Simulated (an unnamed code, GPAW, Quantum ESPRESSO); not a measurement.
**GaN: valence-band photoemission**

Wanted: projected DOS of GaN, weighted into photoemission and X-ray emission spectra, at several levels of theory.

Main program and level: unnamed code, Quantum ESPRESSO 7.5 and GPAW 26.7.0; DFT, PBEsol, plane-wave PAW, default files, scalar-relativistic, in the first sound run; inputs show where later runs differ.

## (1) Starting point

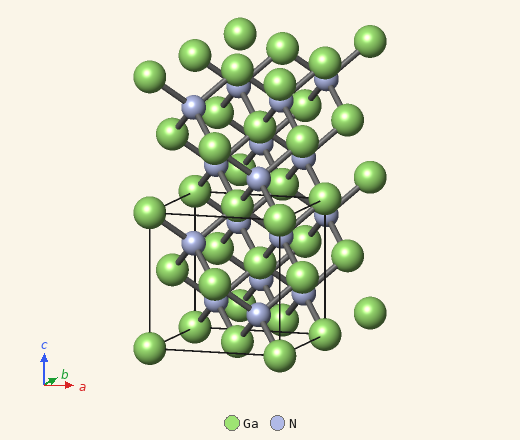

The starting structure, seen slightly off an axis (gallium green, nitrogen light blue). 1×2×2 cells are drawn. This picture shows the conventional cell, with its axes. Bonds to atoms that aren't drawn are left out. Some periodic images of atoms are drawn too.

## (2) Self-consistent run, DOS and bands

First the ground state, then the DOS by atom and shell, which the cross sections turn into spectra. The DOS is taken on a denser mesh than the density.

The input, input.yaml:

```yaml
crystal:
  lattice:
    - [0.0, 2.2535006075, 2.2535006075]
    - [2.2535006075, 0.0, 2.2535006075]
    - [2.2535006075, 2.2535006075, 0.0]
  atoms:
    - { symbol: Ga, position: [0.0, 0.0, 0.0] }
    - { symbol: "N", position: [0.25, 0.25, 0.25] }
kpoints:
  mp_grid: { grid: [10, 10, 10] }
  band_path:
    path:
      - [[0.0, 0.0, 0.0], [-0.5, -0.5, 0.0], [-0.375, -0.375, 0.25]]
      - [[-0.375, 0.0, 0.375], [0.0, 0.0, 0.0], [0.0, 0.0, 0.5], [-0.5, -0.25, 0.25], [-0.5, -0.5, 0.0]]
    npoints: 15
scf:
  occupations: { method: fermi_dirac, width: 0.02 }
  n_extra_bands: 8
hamiltonian:
  xc: pbesol
  pseudopotentials: { kind: paw }
output:
  forces: true
  stress: true
  dos:
    projected: true
    de: 0.05
    e_range: [-36, 12]
    nscf_kmesh: { grid: [18, 18, 18] }
  fatbands: true
  write_density: true
  write_potential: true
  elf: true
  volumetric_format: npy
```

The run is started by

```
dft run input.yaml --threads 4 --pin off --max-ram 8192MiB --backend cpu --events-out ev --progress --plain --runs-dir out
```

Numbers of over 12 decimals in the logs are rounded to 6 here.

The log of the run:

```text
scf.n_extra_bands = 8 over 9 filled bands (N_el = 18.0): the run solves 17 bands
Engine: dft, x86_64-unknown-linux-gnu
Pseudopotentials: kind: paw
Pseudopotential: Ga, paw, valence charge 13, recommended cutoff 420 eV (normal), Ga.paw
Pseudopotential: N, paw, valence charge 5, recommended cutoff 420 eV (normal), N.paw
Functional definition: PBEsol
  exchange = pbesol_x
  correlation = pbesol_c
Crystal: 2 atoms, lattice volume = 22.888 Å³
Basis set: ecut = 420 eV, 459 PW (Γ), exchange–correlation on 48×48×48 points (8 copies of the dense FFT grid, shifted against one another)
Bands: 17, of which v1, the nominal top of the filled ones, is band 9 counted from 1 (8 counted from 0)
Symmetry: 24 space group operations
Space group: F-43m (ITA 216), of the structure as read, at distance tolerance 2.8e-5 Å
k-points: 47 of 1000 (time reversal used)
Non-local potential: Ga, projectors of the file, l = 0: 2, l = 1: 2, l = 2: 3, l = 3: 1
Non-local potential: N, projectors of the file, l = 0: 2, l = 1: 2, l = 2: 1
PAW form: soft (Blöchl's): semilocal exchange-correlation on the pseudo side does not see the compensation charge
PAW frozen core: Ga, regenerated for the run's functional, and the local potential with it (the file was generated under x = pbe(κ = 0.804, μ = 0.219515), c = pbe(β = 0.066725))
PAW frozen core: N, regenerated for the run's functional, and the local potential with it (the file was generated under x = pbe(κ = 0.804, μ = 0.219515), c = pbe(β = 0.066725))
PAW one-centre angular grid: Ga, 590 points (default); XC on 64 Gauss nodes
PAW one-centre angular grid: N, 110 points (default); XC on 64 Gauss nodes
Initial density: superposition of atomic densities (neutral atoms: chi_scale 0, normalization atom), corrected by the library's trained network
Initial wavefunctions: pseudopotential atomic-orbital guess
Functional: x = pbesol(κ = 0.804, μ = 0.123457), c = pbesol(β = 0.046)
SCF iter   1: F=—  HF=-4122.844224 eV  |F-HF|=—  |Δ(HF+E_count)|=         —  Δρ=1.23e-2  dr2=3.37e-2  ethr=1.77e-3  ⟨swp⟩=4.9  Hψ=3972  notcnv=0  defer=2
preconditioner: auto → none  [insulator: Δε(μ)=1.570 eV  Ē_g=24.044 eV  σ=0.020 eV  W_gap=1.00  n_scr=8 (ndim 8)  ℏωp=32.9 eV  f_vac=0.001  D(μ)=0.00/eV (n_scr^D=0)  ε∞_Penn≈2.9]
SCF iter   2: F=—  HF=-4122.836065 eV  |F-HF|=—  |Δ(HF+E_count)|=   8.16e-3  Δρ=4.60e-3  dr2=5.54e-3  ethr=1.87e-4  ⟨swp⟩=2.0  Hψ=1392  notcnv=0  defer=146
SCF iter   3: F=—  HF=-4122.834689 eV  |F-HF|=—  |Δ(HF+E_count)|=   1.38e-3  Δρ=9.25e-4  dr2=1.08e-4  ethr=3.08e-5  ⟨swp⟩=2.5  Hψ=1139  notcnv=0  defer=151
SCF iter   4: F=—  HF=-4122.834560 eV  |F-HF|=—  |Δ(HF+E_count)|=   1.29e-4  Δρ=3.47e-4  dr2=9.30e-6  ethr=5.98e-7  ⟨swp⟩=2.0  Hψ=1153  notcnv=0  defer=151
SCF iter   5: F=—  HF=-4122.834565 eV  |F-HF|=—  |Δ(HF+E_count)|=   4.82e-6  Δρ=2.93e-5  dr2=1.42e-7  ethr=5.16e-8  ⟨swp⟩=1.9  Hψ=856  notcnv=0  defer=151
SCF iter   6: F=-4122.834565 eV  HF=-4122.834565 eV  |F-HF|=1.22e-9  |Δ(HF+E_count)|=   3.08e-9  Δρ=5.24e-6  dr2=2.31e-9  ethr=5.56e-10  ⟨swp⟩=9.7  Hψ=4416  notcnv=0
SCF 1 converged in 6 iterations: F = -4122.834565 eV  dr2 = 2.31e-9
  greatest PAW one-centre occupation: 0.995 electrons in one spin orbital (limit 2), on the Ga atom at site 0 (counted from 0), in its partial waves of l = 2
NSCF: frozen V_eff on 92 k-points
NSCF: frozen V_eff on 195 k-points
SCF converged after 6 iterations
Free energy (F): -4122.834565 eV
Harris-Foulkes:  -4122.834565 eV  (|F-HF|=1.22e-9)
Internal energy: -4122.834565 eV  (E = F + TS)
E sigma→0 (E₀):  -4122.834565 eV
Fermi energy:    10.353107 eV
--- Per-component energies (eV) ---
  E_band       = -8.216392
  E_kinetic    = 246.426342
  E_local      = -1949.944030  (includes V_loc(G=0)·N_el)
  E_nonlocal   = 475.410098
  E_hartree    = 895.321103
  E_xc         = -127.612409
  E_vxc        = -133.757776  (∫ρ·V_xc dr)
  E_paw        = -2075.891921  (= ΣΔE_a)
  E_vpaw       = -436.993497  (= ΣTr[D̂ρ^β])
  E_aug_tail   = 0.000130  (compensation charges beyond the density's cutoff)
  E_ewald      = -1587.434954
  E_core_change = 0.891077  (= ΣΔE_core)
  E_smearing   = -0.000000  (= −TS)
  E_closure    = 0.000000  (closes the sum)
  Σ components = -4122.834565   (vs F -4122.834565, Δ=0.00e0)
--- Forces (eV/Å), atoms counted from 1 ---
  atom   1  Ga     0.00000000    -0.00000000     0.00000000
  atom   2  N     -0.00000000     0.00000000    -0.00000000
  max |Σ_I F_I| component: 1.85e-17 eV/Å
--- Stress (GPa, compression-positive) ---
       -1.108366      -0.000000      -0.000000
       -0.000000      -1.108366       0.000000
        0.000000       0.000000      -1.108366
  P = ⅓ Tr σ = -1.1084 GPa (-11.084 kbar)
--- Band table (eV; the first three rows and the last of 47) ---
  k-point 0: bands = [... 5 lower, -3.6508, 9.5095, 9.5095, 9.5095, 11.1741, 19.7113, 19.7113, 19.7113, ... 4 higher]
  k-point 1: bands = [... 5 lower, -3.6521, 8.3962, 9.4022, 9.4022, 12.0398, 19.2089, 19.8759, 19.8759, ... 4 higher]
  k-point 2: bands = [... 5 lower, -3.6510, 6.5750, 9.1364, 9.1364, 13.1113, 18.4291, 20.1389, 20.1389, ... 4 higher]
  k-point 46: bands = [... 5 lower, -1.6678, 3.7102, 5.8705, 5.8948, 15.2283, 17.6578, 20.1291, 20.5298, ... 4 higher]
```

Wall time 1.5 s (4 threads of INTEL XEON PLATINUM 8581C at 2.10GHz (Emerald Rapids), shared host); peak memory 0.38 GiB.

Numbers from this step:

```yaml
free_energy: -4122.8346 eV
fermi_energy: 10.35 eV
symmetry_operations: 24
pressure: -1.108 GPa
gap_on_the_k_mesh: 1.665 eV
zero_of_energy: valence-band maximum
share_of_occupied_states_in_no_projected_shell: 0.0015 of the occupied states in the window
gap_on_the_path: 1.665 eV
least_direct_gap_on_the_path: 1.665 eV
valence_top_on_path: 0 eV
```

Electronic bands along the path, in eV, zero at the valence-band maximum; v1 is the highest filled band, c1 the lowest empty one:

| point | v4 | v3 | v2 | v1 | c1 |
| --- | --- | --- | --- | --- | --- |
| Γ | -13.16 | 0.00 | 0.00 | 0.00 | 1.67 |
| X | -11.44 | -6.18 | -2.73 | -2.73 | 3.22 |
| U | -11.27 | -5.92 | -4.31 | -2.20 | 4.87 |
| jump to K | -11.27 | -5.92 | -4.31 | -2.20 | 4.87 |
| Γ | -13.16 | 0.00 | 0.00 | 0.00 | 1.67 |
| L | -11.88 | -7.11 | -0.98 | -0.98 | 4.55 |
| W | -11.15 | -5.74 | -3.75 | -3.69 | 6.11 |
| X | -11.44 | -6.18 | -2.73 | -2.73 | 3.22 |

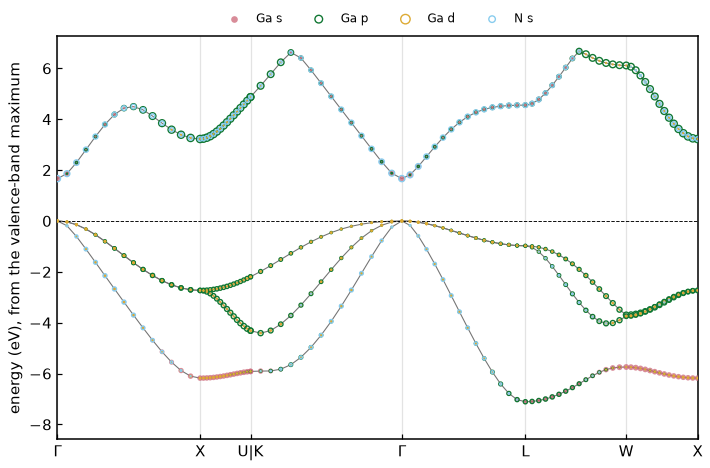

Electronic bands along the path; dots are coloured as in the legend, and their area grows with the weight.

The DOS has structure finer than the step of the table below, so its rows give means over 2 eV, whole bins alone (the curve runs from -17.4 to 12.8 eV). Peaks (eV: height): total -14.9: 7.54, -13.4: 28.0, -13.2: 27.6; N 2p -13.4: 0.716, -5.9: 1.33, -1.1: 1.19, 7.5: 0.712; Ga 3d -14.9: 3.77, -13.4: 27.2, -13.2: 27.4; Ga 4p -14.9: 0.842, 10.1: 1.03, 10.5: 1.10, 11.9: 0.912; Ga 4s -15.0: 0.292, -5.9: 0.826, 7.5: 0.893, 10.1: 0.211.

The DOS by E, zero at the valence-band maximum; means over each step; values in states/eV/cell:

| E (eV) | total | N 2p | Ga 3d | Ga 4p | Ga 4s | N 2s |
| --- | --- | --- | --- | --- | --- | --- |
| -16 | 0.427 | 7.3e-4 | 0.118 | 0.0737 | 0.0547 | 0.178 |
| -14 | 4.62 | 0.0576 | 4.23 | 0.0803 | 0.0225 | 0.221 |
| -12 | 0.956 | 0.0153 | 0.570 | 0.114 | 0.0399 | 0.215 |
| -10 | 0 | 0 | 0 | 0 | 0 | 0 |
| -8 | 0.00416 | 0.00212 | 0 | 9.0e-4 | 0.00108 | 2.6e-5 |
| -6 | 0.736 | 0.391 | 0.0133 | 0.0854 | 0.210 | 0.0334 |
| -4 | 0.638 | 0.399 | 0.0151 | 0.131 | 0.0544 | 0.0355 |
| -2 | 1.31 | 1.01 | 0.0287 | 0.218 | 0.0330 | 0.0179 |
| 0 | 0.311 | 0.272 | 0.00945 | 0.0231 | 0.00212 | 0.00137 |
| 2 | 0.0128 | 0.00260 | 3.6e-5 | 0.00126 | 0.00400 | 0.00465 |
| 4 | 0.380 | 0.0645 | 0.00132 | 0.147 | 0.0498 | 0.0943 |
| 6 | 0.644 | 0.133 | 0.00269 | 0.248 | 0.106 | 0.0949 |
| 8 | 0.937 | 0.257 | 0.00283 | 0.261 | 0.303 | 0.0163 |
| 10 | 1.17 | 0.139 | 0.00131 | 0.644 | 0.0810 | 0.0457 |

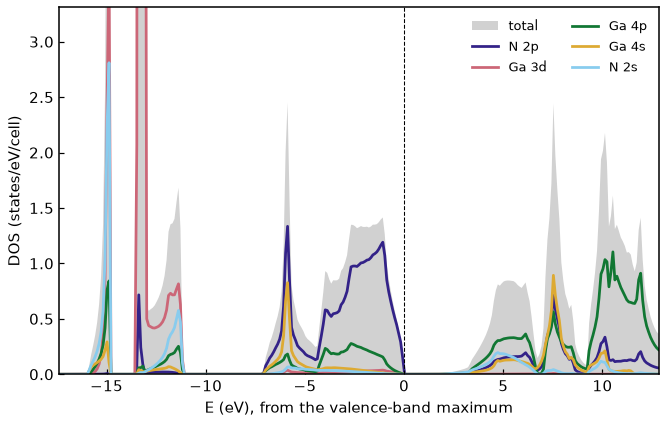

DOS against E. The peaks of deep states run off the scale.

This run's widths, added to any smearing of the DOS itself: Gaussian 0.6 eV, Lorentzian 0.1 eV plus 0.08 an eV of depth. Intensity against binding energy, zero at the valence-band maximum; values in % of the maximum within 13 eV:

| binding energy (eV) | 21.2 eV | 40.8 eV | 900 eV | 1486.7 eV | 5414.7 eV |
| --- | --- | --- | --- | --- | --- |
| 0 | 18.6 | 16.8 | 0.652 | 0.690 | 1.16 |
| 2 | 94.1 | 83.1 | 2.49 | 3.05 | 8.70 |
| 4 | 41.3 | 37.6 | 2.12 | 2.77 | 9.94 |
| 6 | 44.1 | 41.6 | 3.29 | 4.91 | 26.9 |
| 8 | 2.59 | 4.45 | 2.05 | 2.16 | 3.48 |
| 10 | 0.724 | 6.97 | 5.64 | 5.78 | 7.00 |
| 12 | - | 39.8 | 35.6 | 36.3 | 42.3 |
| 14 | - | 59.1 | 56.6 | 57.0 | 59.9 |
| 16 | - | 13.6 | 10.2 | 10.8 | 16.8 |

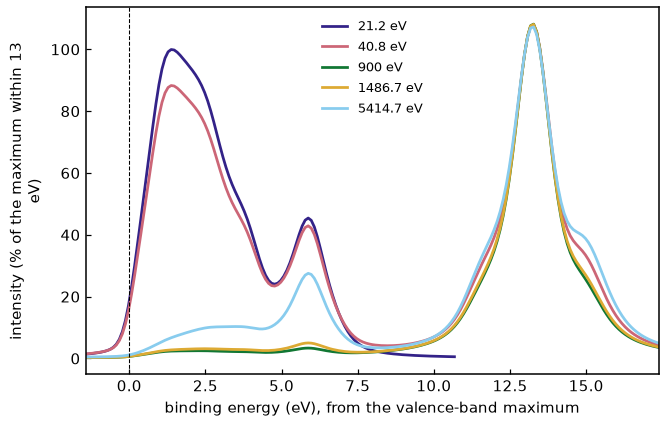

Intensity against binding energy.

Maxima picked by a test of local sharpness, so broad peaks and shoulders can be missing; peaks within 0.45 eV of a curve's cut are left out. Valence peaks, by row:

| photon energy (eV) | binding energy (eV) | height (% of the maximum within 13 eV) | main shell | its share (%) |
| --- | --- | --- | --- | --- |
| 21.2 | 5.849 | 45.43 | N 2p | 97.66 |
| 21.2 | 1.399 | 100 | N 2p | 98.09 |
| 40.8 | 13.25 | 108.2 | Ga 3d | 92.29 |
| 40.8 | 5.849 | 42.93 | N 2p | 90.99 |
| 40.8 | 1.399 | 88.34 | N 2p | 97.68 |
| 900 | 13.25 | 108.4 | Ga 3d | 99.12 |
| 1487 | 13.25 | 108.3 | Ga 3d | 98.65 |
| 1487 | 5.899 | 5.02 | Ga 4s | 53.18 |
| 5415 | 13.25 | 107.5 | Ga 3d | 94.34 |
| 5415 | 5.899 | 27.57 | Ga 4s | 85.1 |

The intensity has structure finer than the step of the table below, so its rows give means over 2 eV, whole bins alone (the curve runs from -17.4 to 1.43 eV). Peaks (eV: height): Ga K-beta valence -14.9: 47.1, -2.6: 100.0; Ga L3-N1 -15.2: 25.4, -5.9: 99.9; N K -5.9: 48.5, -1.3: 99.9.

Shapes are the site's partial DOS without matrix elements, which overweights lines from ligand s bands. Table of intensity by emission energy less the core level's binding energy, zero at the valence-band maximum; means over each step; values in % of the unpolarised maximum:

| emission energy less the core level's binding energy (eV) | Ga K-beta valence | Ga L3-N1 | N K |
| --- | --- | --- | --- |
| -16 | 33.8 | 17.3 | 0.559 |
| -14 | 42.5 | 17.6 | 3.50 |
| -12 | 41.4 | 16.0 | 2.72 |
| -10 | 24.0 | 7.59 | 1.11 |
| -8 | 22.1 | 16.2 | 3.57 |
| -6 | 44.9 | 76.0 | 31.6 |
| -4 | 75.5 | 37.4 | 39.5 |
| -2 | 90.7 | 19.5 | 88.9 |
| 0 | 35.5 | 4.71 | 29.1 |

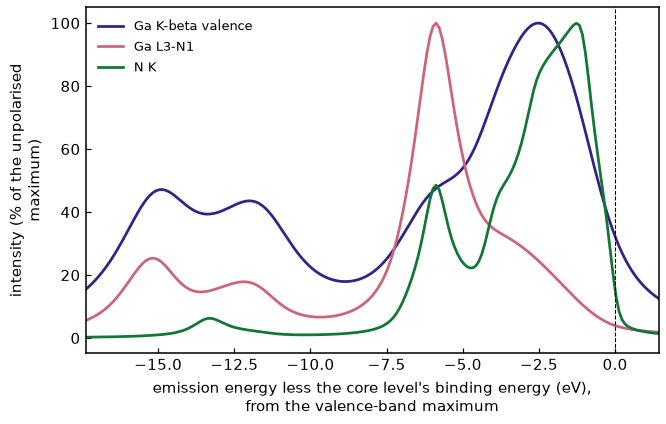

Intensity against emission energy less the core level's binding energy.

Sums over each group's atoms; left-over states aren't shared out by site. Site centres, by row:

| group | element | shell | occupied states | centre of occupied part (eV) | centre up to the window's top (eV) |
| --- | --- | --- | --- | --- | --- |
| Ga1 | Ga | 4s | 0.8357 | -7.637 | 0.9658 |
| Ga1 | Ga | 4p | 1.455 | -7.056 | 4.59 |
| Ga1 | Ga | 3d | 9.978 | -13.12 | -13.08 |
| N2 | N | 2s | 1.404 | -12.67 | -7.542 |
| N2 | N | 2p | 4.292 | -3.223 | -0.4144 |

The broadened DOS, unweighted empty DOS by E, zero at the valence-band maximum; read off at these points:

| E (eV) | broadened DOS, unweighted empty DOS (states/eV/cell) |
| --- | --- |
| 1.00 | 4.4e-6 |
| 1.50 | 6.7e-4 |
| 2.00 | 0.00808 |
| 2.50 | 0.0243 |
| 3.00 | 0.0559 |
| 3.50 | 0.156 |
| 4.00 | 0.324 |
| 4.50 | 0.611 |
| 5.00 | 0.814 |
| 5.33 | 0.835 |
| 5.50 | 0.828 |
| 6.00 | 0.760 |
| 6.50 | 0.450 |
| 7.00 | 0.656 |
| 7.50 | 1.58 |
| 8.00 | 1.06 |
| 8.50 | 0.466 |
| 9.00 | 0.221 |
| 9.50 | 0.772 |
| 10.00 | 1.66 |
| 10.13 | 1.72 |
| 10.50 | 1.50 |
| 11.00 | 1.22 |
| 11.50 | 1.08 |
| 12.00 | 0.974 |

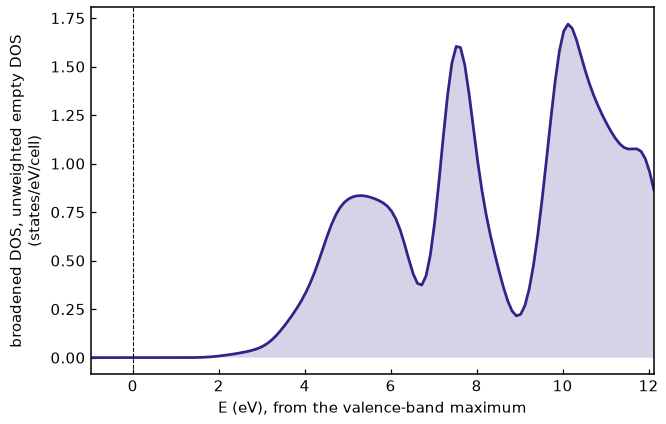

Broadened DOS, unweighted empty DOS against E.

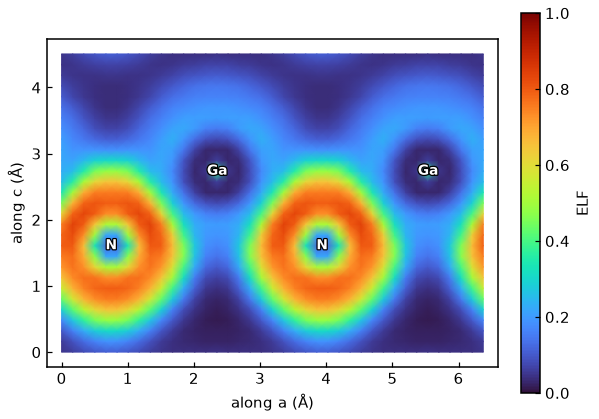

ELF in the ac plane of a cell with a along [110], b along [-110] and c along [001] of the cube at fractional y = 0.000, with atoms of Ga and N within 0.2 Å of it. It is the smooth field of the valence electrons, not physical close to the nuclei. The map starts off the cell's origin, so that atoms lie inside it.

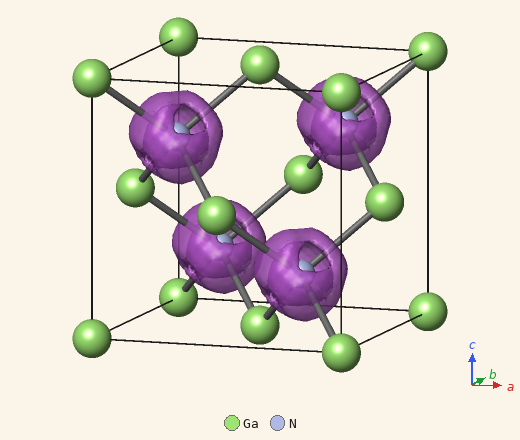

Surface of ELF = 0.77. Bonds to atoms that aren't drawn are left out.

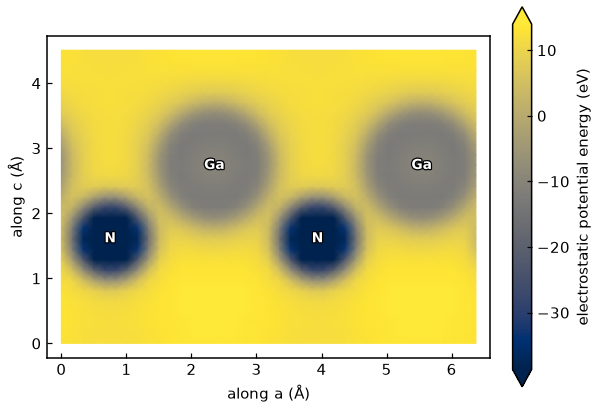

Electrostatic potential energy in the ac plane of a cell with a along [110], b along [-110] and c along [001] of the cube at fractional y = 0.000, with atoms of Ga and N within 0.2 Å of it. With pseudopotentials it is smooth inside the atoms' cores, unlike the true potential. The map starts off the cell's origin, so that atoms lie inside it.

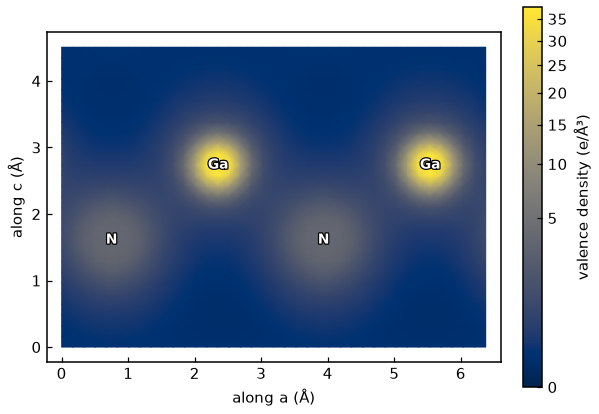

Valence density in the ac plane of a cell with a along [110], b along [-110] and c along [001] of the cube at fractional y = 0.000, with atoms of Ga and N within 0.2 Å of it. It is the smooth field of the valence electrons, not physical close to the nuclei. The map starts off the cell's origin, so that atoms lie inside it. The colour scale is stretched toward low values.

Recipe: projected DOS times atomic cross section and asymmetry factor (linear light, 54.7° from the polarisation), occupied states only, Fermi edge at 20 K, a Lorentzian width of 0.1 eV growing by 0.08 eV per eV of binding energy, and a resolution of 0.6 eV. Curves are cut 10 eV under the photon energy, above any shell that the free atom's threshold puts out of reach, or at the lower edge of the window: 10.7 eV at 21.2 eV, 17.4 eV at 40.8 eV, 17.4 eV at 900 eV, 17.4 eV at 1486.7 eV and 17.4 eV at 5414.7 eV. Matrix elements of the solid and inelastic losses aren't modelled, nor non-dipole terms, which matter above 3 keV.

How the area divides among the shells (%):

| shell | 21.2 eV | 40.8 eV | 900 eV | 1486.7 eV | 5414.7 eV |
| --- | --- | --- | --- | --- | --- |
| Ga 4s | 0.0 | 0.5 | 1.4 | 3.0 | 19.5 |
| Ga 4p | 2.5 | 0.5 | 1.1 | 1.9 | 5.5 |
| Ga 3d | 0.0 | 37.6 | 93.0 | 89.5 | 63.7 |
| N 2s | 0.0 | 6.9 | 3.6 | 4.9 | 10.9 |
| N 2p | 97.5 | 54.4 | 0.9 | 0.7 | 0.4 |

Cross sections used, in Mb an electron:

| shell | 21.2 eV | 40.8 eV | 900 eV | 1486.7 eV | 5414.7 eV |
| --- | --- | --- | --- | --- | --- |
| Ga 4s | 0.0091 | 0.067 | 0.0014 | 5.8e-4 | 4.1e-5 |
| Ga 4p | 0.35 | 0.035 | 6.4e-4 | 2.1e-4 | 6.6e-6 |
| Ga 3d | - | 0.40 | 0.0079 | 0.0015 | 1.1e-5 |
| N 2s | - | 0.52 | 0.0022 | 5.8e-4 | 1.4e-5 |
| N 2p | 3.1 | 1.3 | 1.7e-4 | 2.8e-5 | 1.8e-7 |

At this level the gap is 1.66 eV on the path.

[end of part 1 of 8]

[Logs are printed without paths, hosts, clocks, repeated set-up lines and the standing remarks that a program may print on its own settings, such as how far it seeks lower states.]

[Hosts, paths, dates, database ids (printed as entryN), source tags and the programs' standing remarks are cut or masked in the printed files.]

[Maps of the electrostatic potential energy from the unnamed code leave out the sawtooth potential of an applied field or a dipole correction, so their vacuum need not be flat; work functions include it.]

[Peak lists hold at most the 14 tallest peaks of each spectrum; further lines can be left out.]
